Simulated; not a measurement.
# Vibrational modes of In₂Pt

Damiaoite (In₂Pt), cubic, space group Fm3̄m (No. 225), a = 6.371 Å. Drawn are two of the zone-centre modes. The arrows give direction and relative size of each atom's displacement. Modes computed with PBEsol by linear response (a plane-wave cutoff of 420 eV and 12 × 12 × 12 k-points), at the computed lattice constants.

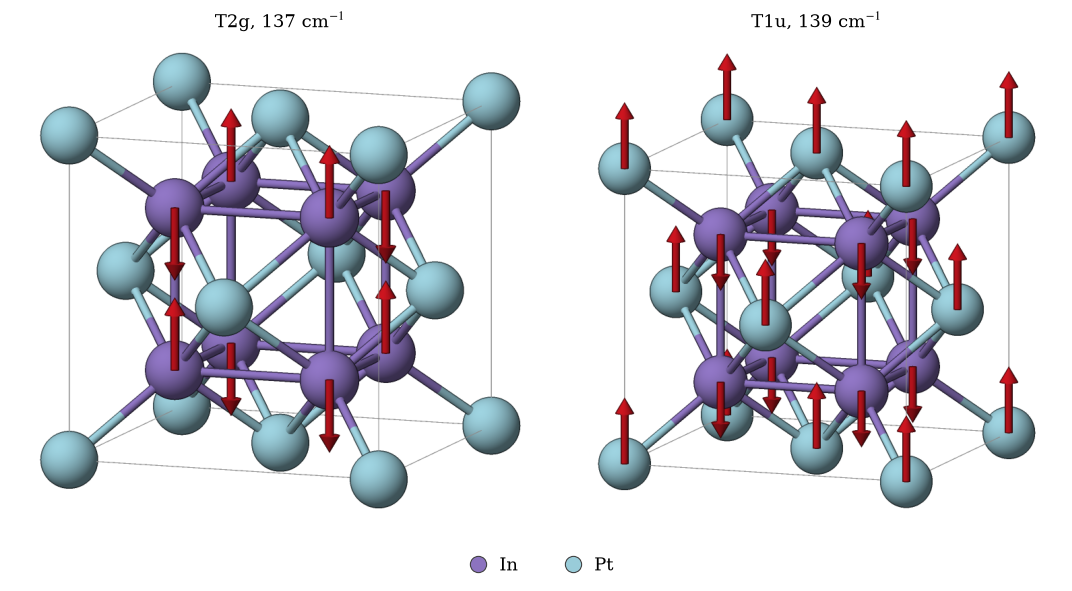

- The T2g mode at 137 cm⁻¹ is threefold, so the motion can also point elsewhere; in it only In atoms move.
- The T1u mode at 139 cm⁻¹ is threefold, so the motion can also point elsewhere; in it Pt has 54 % of the kinetic energy.

Measured cost: 22 s on 4 threads of Arm Neoverse V1, shared host (DFPT phonons, PBEsol, In2Pt, 3 atoms, k-mesh 12×12×12, cutoff 420 eV).
